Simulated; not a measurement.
## SiH4ClOF: single-point calculation

System: SiH4ClOF.
Method: RKS PBE0-D4/def2-TZVPP.

The geometry is a transition state. The reaction was set up to form Si1–O7 and F2–H6 and to break Si1–F2 and H6–O7 (atoms counted from 1 in the order of the input); sticks are drawn by distance alone. The geometry comes from this level: PBE0-D4/def2-TZVP.

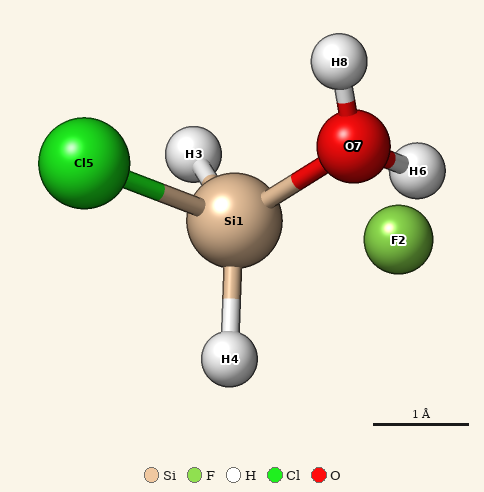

**Figure 1.** The structure (ball-and-stick view, seen at a tilt; atoms are numbered from 1 in the order of the input). Bond lengths as drawn: Cl–Si 2.12 Å, H–O 0.96 to 1.12 Å, H–Si 1.47 Å and O–Si 1.78 Å.

### Input
```yaml
crystal:
  periodic: [false, false, false]
  atoms:
    - {symbol: Si, position_ang: [-0.575744, 0.248012, -0.104211]}
    - {symbol: F, position_ang: [-0.361425, -1.675025, -0.205528]}
    - {symbol: H, position_ang: [-0.778321, 0.219249, -1.559874]}
    - {symbol: H, position_ang: [-1.645823, 0.053101, 0.879554]}
    - {symbol: Cl, position_ang: [-0.221528, 2.324245, 0.110139]}
    - {symbol: H, position_ang: [0.737793, -1.234375, 0.173278]}
    - {symbol: O, position_ang: [1.036005, -0.205794, 0.512707]}
    - {symbol: H, position_ang: [1.809043, 0.270486, 0.194034]}
basis:
  gaussian: {orbitals: def2-TZVPP}
hamiltonian: {xc: pbe0, dispersion: d4}
output: {orbitals: {seedname: orbitals}}
```

Run as:
```bash
dft run in.yaml --threads 4 --pin off --events-out ev --progress --plain --max-ram 9574MiB
```

### The program's output
```
Functional definition: PBE0
  name "PBE0"
  cite "Adamo & Barone, J. Chem. Phys. 110, 6158 (1999) doi:10.1063/1.478522"
  cite "Perdew, Burke & Ernzerhof, Phys. Rev. Lett. 77, 3865 (1996) doi:10.1103/PhysRevLett.77.3865"
  parent pbe
  parameter a = 0.25
  parameter kappa = 0.804
  parameter beta = 0.06672455060314922
  exchange = (1 - a)*pbe_x(kappa = kappa, mu = beta*pi^2/3) + a*exact_x
  correlation = pbe_c(beta = beta)
1159 factors; their error is unknown
mean field evaluation 1: about -25218.2719 eV, gradient 5.1e1 eV
mean field evaluation 2: about -25214.6814 eV, gradient 7.0e1 eV
mean field evaluation 4: about -25222.0339 eV, gradient 1.6e0 eV
mean field evaluation 8: about -25222.0408 eV, gradient 2.5e-2 eV
mean field evaluation 16: about -25222.1038 eV, gradient 2.1e-5 eV
mean field -25222.10380892 eV, -926.8952188218 hartree, gradient 2.1e-5 eV, S^2 0.000000; 0 other end points of the search recorded, 0 dependent functions left out
reference -25222.10383584 eV, -926.8952198110 hartree; 26, 26 occupied and 176, 176 virtual orbitals, 1159 factors
Total energy: -25222.22936845 eV, -926.8998330496 hartree
```

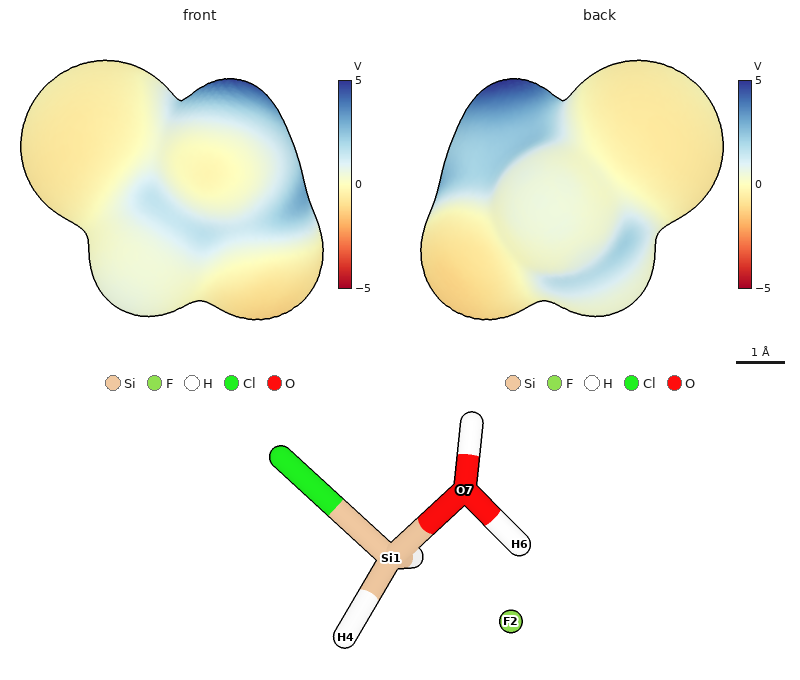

**Figure 2.** The electrostatic potential painted on the density surface at 0.004 e/bohr³, seen at a tilt and from behind; red is negative and blue positive. The bare structure is drawn below in the same view.

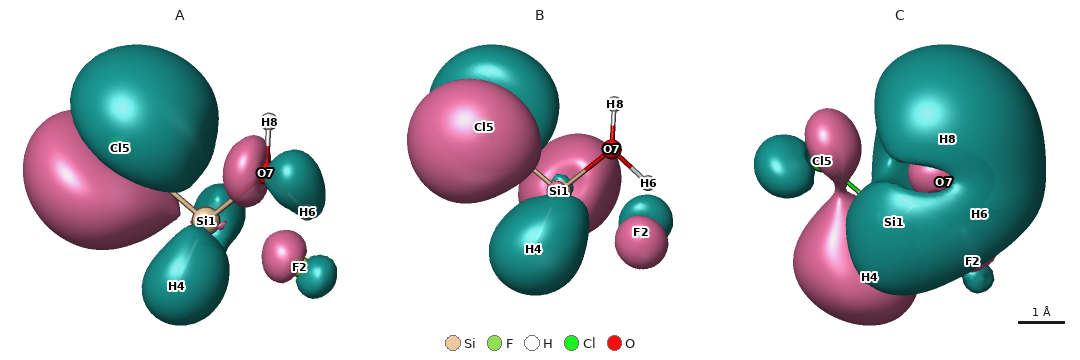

**Figure 3.** Three frontier orbitals at ±0.06 Å⁻³ᐟ² (teal and pink are the two phases). A is the HOMO−1 (−8.91 eV). B is the HOMO (−8.51 eV). C is the LUMO (−0.21 eV). It lies mainly on Si1 (35 %), H8 (25 %) and O7 (15 %). The HOMO–LUMO gap is 8.30 eV between the orbital energies.

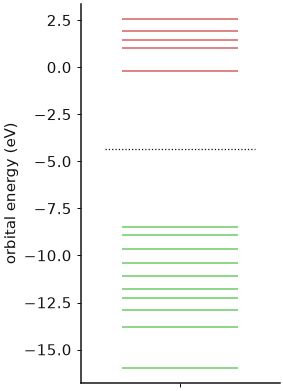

**Figure 4.** Orbital energies near the frontier; the dotted line parts filled from empty levels, and levels within 0.02 eV of each other stand side by side. Highest filled −8.51 eV, lowest empty −0.21 eV, 8.30 eV apart.

### Results in brief

| quantity | value |
| --- | --- |
| outcome | converged |
| total energy | −25222.2294 eV |
| mean-field energy | −25222.1038 eV |
| dispersion energy | −0.1255 eV |
| SCF solution under orbital rotations | stable |
| HOMO | −8.51 eV |
| LUMO | −0.21 eV |
| hardware | 4 threads of Arm Neoverse V2, 23 GiB of memory available, shared host |
| wall time | 1.6 s (CPU time 5.7 s) |
| peak memory | 0.43 GiB |
